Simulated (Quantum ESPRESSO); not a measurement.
# The Ti K edge of TiRu

TiRu, cubic, space group Pm3̄m (No. 221), a = 3.067 Å. The nearest neighbours of the Ti atom in question are eight Ru at 2.66 Å and six Ti at 3.07 Å. Quantum ESPRESSO's XSpectra gave the spectrum, with LDA and dipole transitions into the empty bands. One of the 16 atoms of the repeated cell carries a core hole, and the excited electron sits in the lowest empty state. Each line is drawn as a Lorentzian of 0.47 eV half width that widens to 1.75 eV at 25 eV.

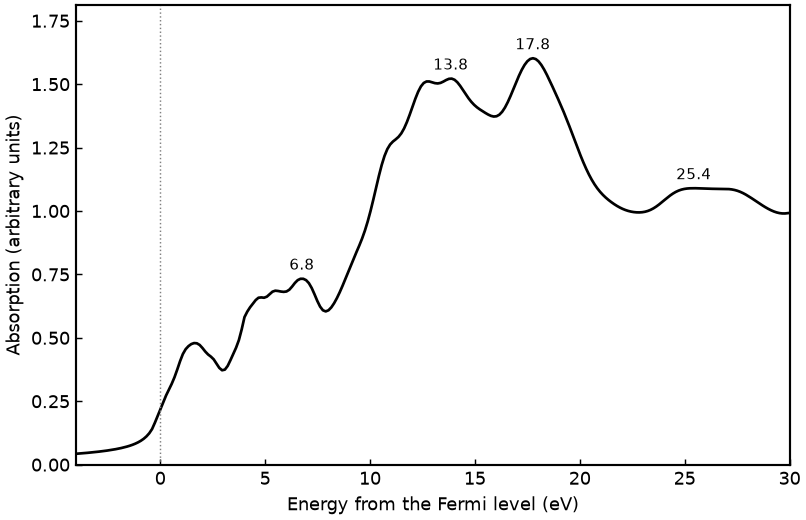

## Questions

1. At what energy does the curve first reach half of its greatest height?
2. Which states does this edge probe?

## Answers

1. At about 9.2 eV.
2. A K edge shows transitions from the 1s level into empty p states on the absorbing atom.

Quadrupole transitions into the 3d states, which add to the pre-edge, are left out. With holes 6.1 Å apart the shape may not be converged with the size of the cell.

Values given without a source come from calculations.

What the underlying runs cost (LDA, TiRu, cutoff 52 Ry), all on 4 MPI ranks of Arm Neoverse V1, shared host:

| program | run | atoms | k-mesh | core hole | wall time |
| --- | --- | --- | --- | --- | --- |
| Quantum ESPRESSO's pw.x | SCF | 2 | 9×9×9 | – | 5.1 s |
| Quantum ESPRESSO's pw.x | SCF | 16 | 4×4×4 | XCH | 3.1 min |
| Quantum ESPRESSO's xspectra.x | absorption spectrum | 16 | 4×4×4 | XCH | 2.5 min |

Each time is that of one step. Some steps read the files of earlier runs, which need not all be listed here.

[This study's Quantum ESPRESSO runs used version 7.5.]
